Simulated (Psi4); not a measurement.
# r2SCAN/def2-SVP run of C3H6O (propylene oxide)

What is the energy change on altering one bond length of C3H6O (propylene oxide) at r2SCAN/def2-SVP? 

Program for the calculation: Psi4 1.11.

2 further runs of the same task are left out: 2 set aside as unsound or not needed.

**What was measured.**

NIST CCCBDB quotes, for the gas: dipole moment 2.01 D.

How close the calculation comes is told below.

## (1) The molecule

The species is C3H6O (10 atoms), meant as a singlet with charge 0. As SMILES, `CC1CO1`. Geometry: relaxed at PBE0-D4/def2-TZVP.

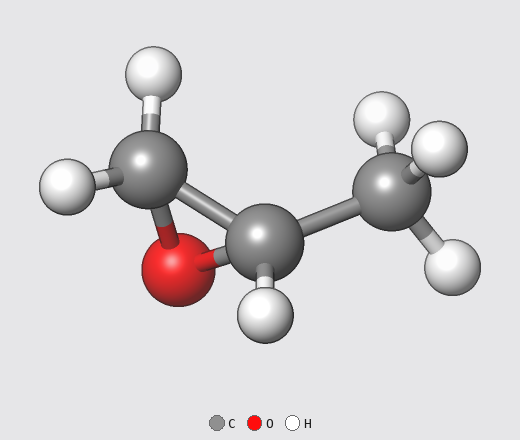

Viewed from a chosen angle; carbon grey, oxygen red, hydrogen white.

## (2) The energy at r2SCAN/def2-SVP

The input, c3h6o.xyz:

```xyz
10
C3H6O
C      0.210800     0.403200    -1.162600
C      0.448800    -0.233800     0.169000
C     -0.546800    -0.202400     1.234900
O     -0.330600    -1.380700     0.475800
H     -0.858600     0.462700    -1.372600
H      0.629100     1.412900    -1.185300
H      0.685000    -0.176600    -1.958300
H      1.492600    -0.328400     0.468200
H     -1.496300     0.297800     1.056000
H     -0.234000    -0.254600     2.274900
```

The input, c3h6o.py:

```python
import psi4

psi4.set_memory('1600 MB')
psi4.set_num_threads(1)
psi4.set_output_file('run.log', False)

with open('c3h6o.xyz') as f:
    atoms = ''.join(f.readlines()[2:])
m = psi4.geometry('0 1\n' + atoms + 'symmetry c1\nno_reorient\nno_com')

psi4.set_options({
    'basis': 'def2-SVP',
    'puream': True,
    'e_convergence': 1e-09,
    'd_convergence': 1e-08,
    'scf_type': 'pk',
    'dft_radial_points': 99,
    'dft_spherical_points': 590,
})

energy_value = psi4.energy("r2scan", molecule=m)
print(f'r2scan energy: {energy_value:.10f} Eh')
for k, v in sorted(psi4.core.scalar_variables().items()):
    print(f'{k:45s} {v:18.10f}')
```

The run is started by

```sh
$ python c3h6o.py
```

run.log:

```text
[...]
  Running in c1 symmetry.
[...]
  Nuclear repulsion =  125.391482088641496
[...]
  Multiplicity = 1
[...]
  Nalpha       = 16
  Nbeta        = 16
[...]
    Number of basis functions: 86
[...]
   @RKS iter   1:  -192.55306140238565   -4.41013e-02   8.55640e-03 DIIS/ADIIS
[...]
   @RKS iter  12:  -192.84902003956515   -1.33582e-12   2.29661e-09 DIIS
[...]
    Orbital Energies [Eh]
    ---------------------
    Doubly Occupied:
       1A    -18.963731     2A    -10.099613     3A    -10.093140
       4A    -10.046892     5A     -1.032131     6A     -0.706980
       7A     -0.616723     8A     -0.557441     9A     -0.475179
      10A     -0.437322    11A     -0.397144    12A     -0.372862
      13A     -0.346350    14A     -0.336277    15A     -0.271610
      16A     -0.229491
[...]
  @RKS Final Energy:  -192.84902003956515
   => Energetics <=
    Nuclear Repulsion Energy =            125.3914820886414958
    One-Electron Energy =                -508.9245907557868804
    Two-Electron Energy =                 217.6652106615119919
    DFT Exchange-Correlation Energy =     -26.9811220339317579
    Empirical Dispersion Energy =           0.0000000000000000
    VV10 Nonlocal Energy =                  0.0000000000000000
    Total Energy =                       -192.8490200395651470
[...]
 Multipole Moments:
 ------------------------------------------------------------------------------------
     Multipole            Electronic (a.u.)      Nuclear  (a.u.)        Total (a.u.)
 ------------------------------------------------------------------------------------
 L = 1.  Multiply by 2.5417464519 to convert [e a0] to [Debye]
 Dipole X            :          3.4932549           -3.3073987            0.1858562
 Dipole Y            :         19.3096515          -18.5756299            0.7340216
 Dipole Z            :         -8.5451279            8.5738764            0.0287485
 Magnitude           :                                                    0.7577313
[...]
```

Standard output:

```text
r2scan energy: -192.8490200396 Eh
CURRENT ENERGY                                   -192.8490200396
CURRENT REFERENCE ENERGY                         -192.8490200396
DD SOLVATION ENERGY                                 0.0000000000
DFT FUNCTIONAL TOTAL ENERGY                      -192.8490200396
DFT TOTAL ENERGY                                 -192.8490200396
DFT VV10 ENERGY                                     0.0000000000
DFT XC ENERGY                                     -26.9811220339
GRID ELECTRONS ALPHA                               15.9999997394
GRID ELECTRONS BETA                                15.9999997394
GRID ELECTRONS TOTAL                               31.9999994789
NUCLEAR REPULSION ENERGY                          125.3914820886
ONE-ELECTRON ENERGY                              -508.9245907558
PCM POLARIZATION ENERGY                             0.0000000000
PE ENERGY                                           0.0000000000
SCF ITERATION ENERGY                             -192.8490200396
SCF ITERATIONS                                     12.0000000000
SCF TOTAL ENERGY                                 -192.8490200396
TWO-ELECTRON ENERGY                               217.6652106615
XC GRID RADIAL POINTS                              99.0000000000
XC GRID SPHERICAL POINTS                          590.0000000000
XC GRID TOTAL POINTS                           549533.0000000000
```

Wall time 84 s (1 thread of Intel Xeon Platinum 8259CL at 2.50GHz (Skylake/Cascade Lake), shared host); peak memory 0.95 GiB.

## (3) The distorted shape: energy and gradient at r2SCAN/def2-SVP

The input, input.inp:

```
memory 1.6 GB

molecule molecule1 {
  0 1
  C     -0.624233     0.478879    -1.401958
  C     -0.386233    -0.158121    -0.070358
  C     -1.381833    -0.126721     0.995542
  O     -1.165633    -1.305021     0.236442
  H     -1.693633     0.538379    -1.611958
  H     -0.205933     1.488579    -1.424658
  H     -0.150033    -0.100921    -2.197658
  H      1.492600    -0.328400     0.468200
  H     -2.331333     0.373479     0.816642
  H     -1.069033    -0.178921     2.035542
  symmetry c1
}

set basis def2-SVP
set puream true
set e_convergence 1e-09
set d_convergence 1e-08
set scf_type pk
set dft_radial_points 99
set dft_spherical_points 590

result, w = gradient("r2scan", return_wfn=True)
oeprop(w, "DIPOLE", "LOWDIN_CHARGES", "MAYER_INDICES")
```

The run is started by

```sh
$ psi4 -n 1 input.inp input.out
```

input.out (excerpt; [...] marks lines left out):

```text
[...]
  Running in c1 symmetry.
[...]
  Nuclear repulsion =  122.659900113062648
[...]
  Multiplicity = 1
[...]
  Nalpha       = 16
  Nbeta        = 16
[...]
    Number of basis functions: 86
[...]
   @RKS iter   1:  -192.32929609089928   -2.15243e-02   9.36471e-03 DIIS/ADIIS
[...]
   @RKS iter  12:  -192.73328489206563   -6.39545e-10   8.37213e-09 DIIS
[...]
  @RKS Final Energy:  -192.73328489206563
   => Energetics <=
    Nuclear Repulsion Energy =            122.6599001130626476
    One-Electron Energy =                -503.0003406238668049
    Two-Electron Energy =                 214.3943766249612963
    DFT Exchange-Correlation Energy =     -26.7872210062227580
    Empirical Dispersion Energy =           0.0000000000000000
    VV10 Nonlocal Energy =                  0.0000000000000000
    Total Energy =                       -192.7332848920656261
[...]
  -Total Gradient:
     Atom            X                  Y                   Z
    ------   -----------------  -----------------  -----------------
       1       -0.019690148678     0.003264983989    -0.002216036068
       2       -0.024137202658     0.024102453911    -0.018507218557
       3       -0.010864403223    -0.004953283084    -0.009226250549
       4       -0.018563365592    -0.009966814894     0.014475708186
       5        0.007695777837     0.001392263892    -0.001899447802
       6       -0.002292269160    -0.004312462951    -0.000122477671
       7       -0.001788755595     0.002381432020     0.004442283019
       8        0.064058824094    -0.007755349925     0.019186644086
       9        0.007856379879    -0.003985670830     0.000971183351
      10       -0.002150677215    -0.000184780266    -0.007057793388
[...]
 Multipole Moments:
 ------------------------------------------------------------------------------------
     Multipole            Electronic (a.u.)      Nuclear  (a.u.)        Total (a.u.)
 ------------------------------------------------------------------------------------
 L = 1.  Multiply by 2.5417464519 to convert [e a0] to [Debye]
 Dipole X            :         -1.6892771            1.2640935           -0.4251836
 Dipole Y            :         -2.5671319            3.2974174            0.7302855
 Dipole Z            :          1.2890686           -1.4178830           -0.1288144
 Magnitude           :                                                    0.8548048
[...]
```

It took 97 s on 1 thread of Intel Xeon Platinum 8259CL at 2.50GHz (Skylake/Cascade Lake), shared host; peak memory 0.94 GiB.

## (4) Outcome

At r2SCAN/def2-SVP:

| quantity | value |
| --- | --- |
| first shape: total energy | -192.84902 Eh |
| first shape: dipole moment | 1.93 D |
| first shape: HOMO energy | -6.24 eV |
| first shape: LUMO energy | 2.16 eV |
| first shape: HOMO–LUMO gap | 8.40 eV |
| distorted shape: total energy | -192.73328 Eh |
| distorted shape: dipole moment | 2.17 D |
| distorted shape: HOMO energy | -6.33 eV |
| distorted shape: LUMO energy | -2.33 eV |
| distorted shape: HOMO–LUMO gap | 4.00 eV |
| distorted shape: largest force on an atom | 3.462 eV/Å |
| energy change with the C2–H8 bond stretched from 1.090 to 1.962 Å | 3.149 eV |

With the C2–H8 bond stretched from 1.090 to 1.962 Å the energy rises by 3.15 eV (304 kJ/mol). The first shape isn't relaxed at this level, so the change isn't measured from a minimum. A restricted reference can't describe the breaking bond well at this length. Experiment gives 2.01 D for the dipole moment (NIST CCCBDB), so the computed value is 0.08 D (4 %) too low.
